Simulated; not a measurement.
# SrAl2S4 (Cccm):V_Al, thermodynamic levels from a 56-atom cell, part 3 of 3

Wanted: the transition levels of a vacancy in SrAl2S4 (Cccm), from a cell of 56 host atoms with 1 Al taken out.

Place-levels on PBEsol runs: charge-transition levels and formation energies with image-charge correction and potential alignment at the atomic sites.

So far. Step 3 (place-levels, PBEsol): Under PBEsol the gap is 3.80 eV, (+1/0) 0.77, (0/−1) 1.59, (−1/−2) 1.31, (−2/−3) 1.86 eV; the steps are inverted, so the lowest state changes at (0/−2) 1.45 eV.

**4. Effect of the sampling**

The relaxations' own energies give the levels at their sampling, for comparison.

Input file levels.relax_mesh.yaml:

```yaml
host:
  run: host.relax.run
  levels_from: { run: edges.relax.run }
states: [qm3.relax.run, qm2_M1.relax.run, qm1.relax.run, qm1_M2.relax.run, q0_M1.relax.run, q0_M3.relax.run, qp1.relax.run, qp1_M2.relax.run]
chemical_potentials:
  Al:
    energy: -524.553864
    dataset: <sha256 of the dataset>
```

Run with:

```sh
$ dft place-levels levels.relax_mesh.yaml -- --threads 8 --pin off --max-ram 22609MiB
```

Numbers of over 12 decimals in the logs are rounded to 6 here.

Output:

```text
(+1/0) 0.768 eV above the valence edge, 3.032 eV under the conduction edge
[...]
(-2/-3) 1.869 eV above the valence edge, 1.931 eV under the conduction edge
[...]
formation energy of charge +1: +4.956 eV with the Fermi level at the valence edge
formation energy of charge 0: +5.724 eV with the Fermi level at the valence edge
formation energy of charge -1: +7.324 eV with the Fermi level at the valence edge
formation energy of charge -2: +8.639 eV with the Fermi level at the valence edge
formation energy of charge -3: +10.508 eV with the Fermi level at the valence edge
  edges by pbesol of host.levels_from (edges.relax.run), its mesh sampled to repeats of 31.24 Å (the valence edge +0.116 eV and the conduction edge -0.173 eV from those of the host's own run), gap 3.800 eV; the host is sampled to repeats of 11.94 Å
[... the lines on each state left out ...]
```

Elapsed: 0.26 s, on 8 threads of Arm Neoverse V2, shared host.

Levels between neighbouring charges, in eV above the valence top:

|  | gap (eV) | (+1/0) | (0/−1) | (−1/−2) | (−2/−3) |
| --- | --- | --- | --- | --- | --- |
| one point at (¼, ¼, ¼) | 3.80 | 0.77 | 1.60 | 1.31 | 1.87 |
| a 2×2×2 shifted mesh | 3.80 | 0.77 | 1.59 | 1.31 | 1.86 |

Going from one point at (¼, ¼, ¼) to a 2×2×2 shifted mesh moves the levels that carry no band-filling term by up to 0.01 eV and formation energies against the elements by up to 0.01 eV.

**5. Placing the levels, LDA**

LDA on the same structure is run to see how far the result rests on the functional, though not on the errors that semilocal functionals share; the sampling changes too, to one point at (¼, ¼, ¼), so differences hold both changes.

Input file qm3.lda/input.yaml:

```yaml
crystal:
  checkpoint: "../qm3.relax.run"
  host: checkpoint
total_charge: -3
basis:
  ecutwfc: 420
  xc_grid: 2
hamiltonian:
  xc: lda
kpoints:
  mp_grid: { grid: [1, 1, 1], shift: [0.25, 0.25, 0.25] }
scf:
  occupations: { method: fermi_dirac, width: 0.01 }
  max_iter: 100
output:
  forces: true
  eigenvalues: true
  charged_corrections:
    epsilon: [5.15, 4.65, 4.64]
    static_epsilon: [9.32, 8.46, 7.92]
    defect_position: [0.619155, 0.380845, 0.62021]
  eigenstates: { localisation: true }
  populations: true
  band_densities: [{ bands: [v1, v1] }, { bands: [c1, c1] }]
  write_density: true
  write_potential: true
  volumetric_format: npy
checkpoint:
  write: "../qm3.lda.run"
  compress: false
  write_wavefunctions: false
  write_every: 100000
```

Wall time 17 s (8 threads); peak memory 1.7 GiB.

Input file levels.lda.yaml:

```yaml
host:
  run: host.lda.run
  levels_from: { run: edges.lda.run }
states: [qm3.lda.run, qm2_M1.lda.run, qm1.lda.run, qm1_M2.lda.run, q0_M1.lda.run, q0_M3.lda.run, qp1.lda.run, qp1_M2.lda.run]
geometry_from:
  qm3.lda.run: qm3.relax.run
  qm2_M1.lda.run: qm2_M1.relax.run
  qm1.lda.run: qm1.relax.run
  qm1_M2.lda.run: qm1_M2.relax.run
  q0_M1.lda.run: q0_M1.relax.run
  q0_M3.lda.run: q0_M3.relax.run
  qp1.lda.run: qp1.relax.run
  qp1_M2.lda.run: qp1_M2.relax.run
  host.lda.run: host.relax.run
chemical_potentials:
  Al:
    energy: -512.883432
    dataset: <sha256 of the dataset>
```

Run with:

```sh
$ dft place-levels levels.lda.yaml -- --threads 8 --pin off --max-ram 22609MiB
```

Output:

```text
(+1/0) 0.781 eV above the valence edge, 2.891 eV under the conduction edge
[...]
(-2/-3) 1.821 eV above the valence edge, 1.850 eV under the conduction edge
[...]
formation energy of charge +1: +5.158 eV with the Fermi level at the valence edge
formation energy of charge 0: +5.939 eV with the Fermi level at the valence edge
formation energy of charge -1: +7.541 eV with the Fermi level at the valence edge
formation energy of charge -2: +8.821 eV with the Fermi level at the valence edge
formation energy of charge -3: +10.642 eV with the Fermi level at the valence edge
  edges by lda of host.levels_from (edges.lda.run), its mesh sampled to repeats of 31.24 Å (the valence edge +0.118 eV and the conduction edge -0.170 eV from those of the host's own run), gap 3.672 eV; the host is sampled to repeats of 11.94 Å
[... the lines on each state left out ...]
```

Elapsed: 0.64 s, on 8 threads.

Under LDA the gap is 3.67 eV, (+1/0) 0.78, (0/−1) 1.60, (−1/−2) 1.28, (−2/−3) 1.82 eV; the steps are inverted, so the lowest state changes at (0/−2) 1.44 eV.

**6. The ladder**

Levels between neighbouring charges, in eV above each run's own valence top:

```
                                     gap (eV)  (+1/0)  (0/−1)  (−1/−2)  (−2/−3)  CPU time a state at this stage (restarts are quicker than cold starts)
         PBEsol, 2×2×2 shifted mesh      3.80    0.77    1.59     1.31     1.86                                                                  10 min
LDA on PBEsol structures, (¼, ¼, ¼)      3.67    0.78    1.60     1.28     1.82                                                                 3.1 min
```

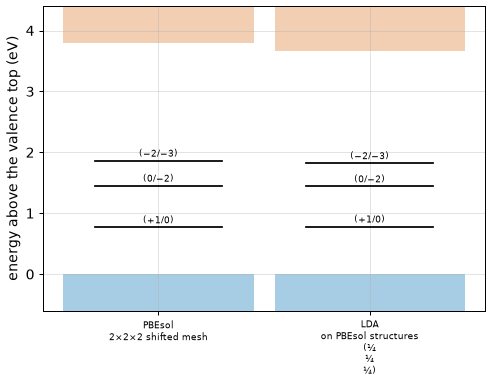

Levels between stable charges at each rung, each against its own band edges (shaded).

**7. Summary of results**

```json
{
  "gap of the host": "3.80 eV (PBEsol)",
  "level (plus 1/0)": "0.77 eV above the valence top",
  "level (0/minus 1)": "1.59 eV above the valence top, not a change between lowest states",
  "level (minus 1/minus 2)": "1.31 eV above the valence top, not a change between lowest states",
  "level (minus 2/minus 3)": "1.86 eV above the valence top",
  "level (0/minus 2)": "1.45 eV above the valence top",
  "lowest of the charges placed, just above the valence top (0.02 eV)": "+1",
  "lowest of the charges placed, just below the conduction bottom (0.02 eV)": "−3",
  "lowest formation energy at mid-gap of the charges run, elemental references": "4.80 eV"
}
```

In words: Of the charges placed (−3, −2, −1, 0 and +1), the lowest changes at 0.77 eV (+1/0), 1.45 eV (0/−2) and 1.86 eV (−2/−3) above the valence top, in a gap of 3.80 eV. (0/−2) passes over charge −1, which lies 0.14 eV above the two there; a lower structure or spin state of it, if missed, would change that. Charges above +1 and below −3 were not placed, so these runs say nothing of levels that involve them. States placed: +1 at 0 μB and 2 μB; 0 at 1 μB and 3 μB; −1 at 2 μB and 0 μB; −2 at 1 μB; −3 at 0 μB. Other spin states or structures, where not listed, weren't placed. Corrections reach 2.4 eV, so the cell is small for these charges and their levels are rough. Going from one point at (¼, ¼, ¼) to a 2×2×2 shifted mesh moves the levels that carry no band-filling term by up to 0.01 eV and formation energies against the elements by up to 0.01 eV. Keep in mind: PBEsol makes the gap too small and tends to spread out bound carriers.

[Logs are printed without paths, hosts, clocks, repeated set-up lines and the standing remarks that a program may print on its own settings, such as how far it seeks lower states.]

[Hosts, paths, dates, database ids (printed as entryN), source tags and the programs' standing remarks are cut or masked in the printed files.]

[Where a table of states has a column of steps, it counts the stored structures, which are thinned; the runs took as many ionic steps or more.]

[A defect's name tells the site on which it was built; relaxed atoms can leave that site.]

[For some hosts the program warned that the k-mesh of the response run may be too coarse for force constants and the static dielectric constant; such warnings are not shown here.]
